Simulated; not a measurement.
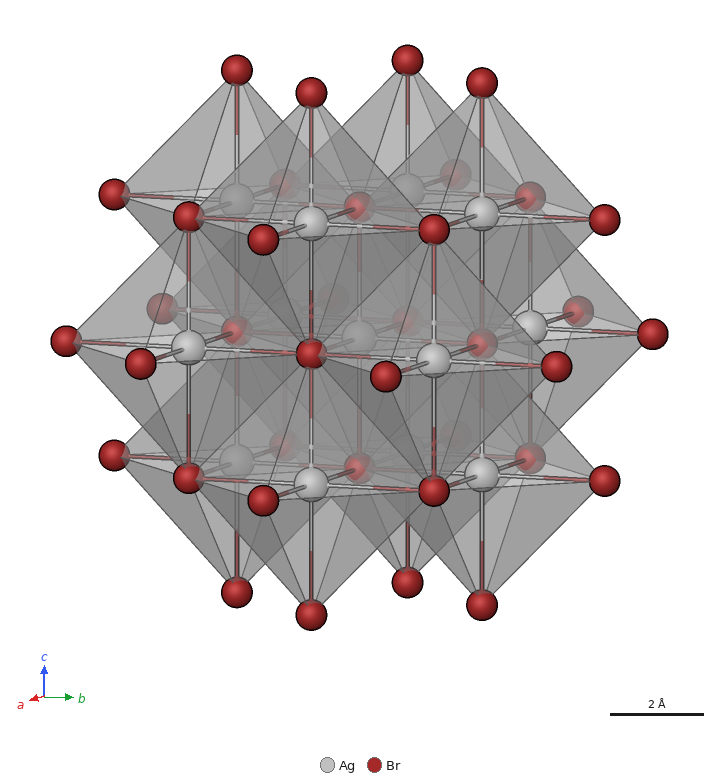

Figure 1. The input geometry (polyhedral view of the cell 4 times as large as that of the calculation, set on its symmetry axes, seen slightly off an axis; polyhedra are completed across the faces of the cell).

# AgBr: single-point calculation

System: AgBr (Fm-3m, 2 atoms in the cell).
Method: DFT PBEsol, scalar-relativistic, plane waves, PAW, no spin polarisation.

The structure derives from an entry of the Crystallography Open Database. It belongs to a series of runs on one base structure; here: volume 22.802 Å³/atom.

## Input file
```yaml
crystal:
  lattice:
    - [0.0, 2.8356737642, 2.8356737642]
    - [2.8356737642, 0.0, 2.8356737642]
    - [2.8356737642, 2.8356737642, 0.0]
  atoms:
    - { symbol: Ag, position: [0.5, 0.5, 0.5] }
    - { symbol: Br, position: [0.0, 0.0, 0.0] }
basis:
  ecutwfc: 420
  ecutrho_ratio: 4
kpoints:
  mp_grid: { grid: [10, 10, 10] }
hamiltonian:
  xc: pbesol
scf:
  occupations: { method: gaussian, width: 0.05 }
output:
  forces: true
  stress: true
  eigenvalues: true
```

Launch command:
```bash
dft run input.yaml --threads 8 --pin off --max-ram 15360MiB --backend cpu --events-out ev --progress --plain --runs-dir out
```

## What the program printed
```
Engine: dft, x86_64-unknown-linux-gnu
Pseudopotentials: kind: paw
Pseudopotential: Ag, paw, valence charge 19, recommended cutoff 420 eV (normal), Ag.paw
Pseudopotential: Br, paw, valence charge 7, recommended cutoff 420 eV (normal), Br.paw
Functional definition: PBEsol
  exchange = pbesol_x
  correlation = pbesol_c
Crystal: 2 atoms, lattice volume = 45.604 Å³
Basis set: ecut = 420 eV, 893 PW (Γ), exchange–correlation on 54×54×54 points (8 copies of the dense FFT grid, shifted against one another)
Bands: 17, of which v1, the nominal top of the filled ones, is band 13 counted from 1 (12 counted from 0)
Symmetry: 48 space group operations
Space group: Fm-3m (ITA 225), of the structure as read, at distance tolerance 3.6e-5 Å
k-points: 47 of 1000
Non-local potential: Ag, projectors of the file, l = 0: 3, l = 1: 2, l = 2: 2, l = 3: 1
Non-local potential: Br, projectors of the file, l = 0: 2, l = 1: 2, l = 2: 2
PAW form: soft (Blöchl's): semilocal exchange-correlation on the pseudo side does not see the compensation charge
PAW frozen core: Ag, regenerated for the run's functional, and the local potential with it (the file was generated under x = pbe(κ = 0.804, μ = 0.2195149727645171), c = pbe(β = 0.06672455060314922))
PAW frozen core: Br, regenerated for the run's functional, and the local potential with it (the file was generated under x = pbe(κ = 0.804, μ = 0.2195149727645171), c = pbe(β = 0.06672455060314922))
PAW one-centre angular grid: Ag, 590 points (default); XC on 64 Gauss nodes
PAW one-centre angular grid: Br, 110 points (default); XC on 64 Gauss nodes
Initial density: superposition of atomic densities (neutral atoms: chi_scale 0, normalization atom), corrected by the library's trained network
Initial wavefunctions: pseudopotential atomic-orbital guess
Functional: x = pbesol(κ = 0.804, μ = 0.12345679012345678), c = pbesol(β = 0.046)
SCF iter   1: F=—  HF=-10259.254949 eV  |F-HF|=—  |Δ(HF+E_count)|=         —  Δρ=6.10e-3  dr2=1.69e-2  ethr=1.77e-3  ⟨swp⟩=5.2  Hψ=3882  notcnv=0
preconditioner: auto → none  [insulator: Δε(μ)=0.428 eV  Ē_g=10.620 eV  σ=0.050 eV  W_gap=1.00  n_scr=14 (ndim 8)  ℏωp=23.3 eV  f_vac=0.017  D(μ)=0.00/eV (n_scr^D=0)  ε∞_Penn≈5.8]
SCF iter   2: F=—  HF=-10259.251791 eV  |F-HF|=—  |Δ(HF+E_count)|=   3.16e-3  Δρ=2.43e-3  dr2=1.89e-3  ethr=6.50e-5  ⟨swp⟩=2.8  Hψ=1904  notcnv=0
SCF iter   3: F=—  HF=-10259.251312 eV  |F-HF|=—  |Δ(HF+E_count)|=   4.79e-4  Δρ=8.44e-4  dr2=2.31e-4  ethr=7.25e-6  ⟨swp⟩=2.2  Hψ=1340  notcnv=0
SCF iter   4: F=—  HF=-10259.251278 eV  |F-HF|=—  |Δ(HF+E_count)|=   3.41e-5  Δρ=3.41e-4  dr2=2.71e-5  ethr=8.89e-7  ⟨swp⟩=2.3  Hψ=1065  notcnv=0
SCF iter   5: F=—  HF=-10259.251292 eV  |F-HF|=—  |Δ(HF+E_count)|=   1.45e-5  Δρ=3.85e-5  dr2=3.39e-7  ethr=1.04e-7  ⟨swp⟩=1.9  Hψ=996  notcnv=0
SCF iter   6: F=-10259.251293 eV  HF=-10259.251293 eV  |F-HF|=1.01e-9  |Δ(HF+E_count)|=   1.37e-7  Δρ=3.16e-6  dr2=4.07e-9  ethr=3.85e-10  ⟨swp⟩=6.0  Hψ=3780  notcnv=0
SCF 1 converged in 6 iterations: F = -10259.251293 eV  dr2 = 4.07e-9
  greatest PAW one-centre occupation: 1.001 electrons in one spin orbital (limit 2), on the Ag atom at site 0 (counted from 0), in its partial waves of l = 0
```

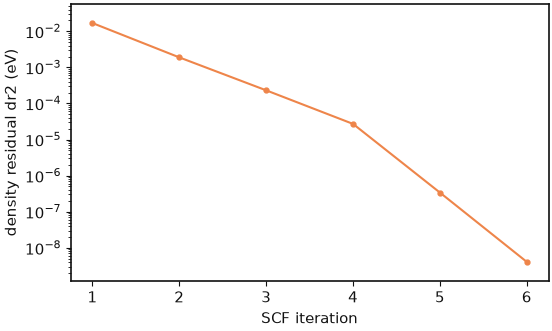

Figure 2. Convergence of the self-consistent field: density residual dr2 against the SCF iteration. The residual falls at every step.

```
SCF converged after 6 iterations
Free energy (F): -10259.251293 eV
Harris-Foulkes:  -10259.251293 eV  (|F-HF|=1.01e-9)
Internal energy: -10259.251293 eV  (E = F + TS)
E sigma→0 (E₀):  -10259.251293 eV
Fermi energy:    8.959864 eV
--- Per-component energies (eV) ---
  E_band       = -352.860917
  E_kinetic    = 661.539105
  E_local      = -3271.347773  (includes V_loc(G=0)·N_el)
  E_nonlocal   = 156.712359
  E_hartree    = 1431.986532
  E_xc         = -443.321923
  E_vxc        = -335.783531  (∫ρ·V_xc dr)
  E_paw        = -6040.830494  (= ΣΔE_a)
  E_vpaw       = -427.958610  (= ΣTr[D̂ρ^β])
  E_aug_tail   = 0.000306  (compensation charges beyond the density's cutoff)
  E_ewald      = -2754.404414
  E_core_change = 0.415009  (= ΣΔE_core)
  E_smearing   = -0.000000  (= −TS)
  E_closure    = 0.000000  (closes the sum)
  Σ components = -10259.251293   (vs F -10259.251293, Δ=0.00e0)
--- Forces (eV/Å), atoms counted from 1 ---
  atom   1  Ag     0.00000000    -0.00000000    -0.00000000
  atom   2  Br    -0.00000000    -0.00000000    -0.00000000
  max |Σ_I F_I| component: 1.67e-28 eV/Å
--- Stress (GPa, compression-positive) ---
        0.076772       0.000000      -0.000000
        0.000000       0.076772       0.000000
        0.000000      -0.000000       0.076772
  P = ⅓ Tr σ = 0.0768 GPa (0.768 kbar)
--- Band table (eV; the first three rows and the last of 47) ---
  k-point 0: bands = ["-81.4675", "-45.0200", "-45.0200", "-45.0200", "-6.6547", "5.7212", "5.7212", "5.7217", "5.7217", "5.7217", "6.6225", "6.6225", "6.6225", "9.2039", "18.5180", "18.5180", "18.5180"]
  k-point 1: bands = ["-81.4675", "-45.0202", "-45.0200", "-45.0200", "-6.6103", "5.4117", "5.4117", "5.4880", "5.7528", "5.7528", "6.3223", "6.9815", "6.9815", "9.8308", "17.4472", "18.3288", "18.3288"]
  k-point 2: bands = ["-81.4675", "-45.0207", "-45.0201", "-45.0201", "-6.4903", "4.6886", "4.9504", "4.9504", "5.8363", "5.8363", "6.2116", "7.5794", "7.5794", "10.9661", "16.1960", "17.3718", "17.3718"]
  k-point 46: bands = ["-81.4674", "-45.0215", "-45.0212", "-45.0208", "-6.0824", "4.2904", "4.3067", "4.6090", "6.1833", "6.2010", "6.2217", "6.2746", "6.9953", "12.0890", "15.9339", "16.1889", "16.6122"]
```

## Results in brief

- outcome: converged
- space group (tolerance 0.01 Å): Fm-3m (225)
- electrons treated: 26
- free energy: −10259.2513 eV
- Fermi energy: 8.960 eV
- gap on the k-point mesh: 0.50 eV
- pressure: 0.08 GPa
- largest force (length of the vector): under 0.001 eV/Å
- hardware: 8 threads of AMD EPYC (Zen 3), 32 GiB of memory available, shared host
- peak memory: 0.41 GiB

Time and hardware: the PBEsol single point behind this (2 atoms in its input) needed 0.44 s of wall time on 8 threads of AMD EPYC 7R43 (Zen 3). The machine was shared, so the time is rough. The program was a development build.
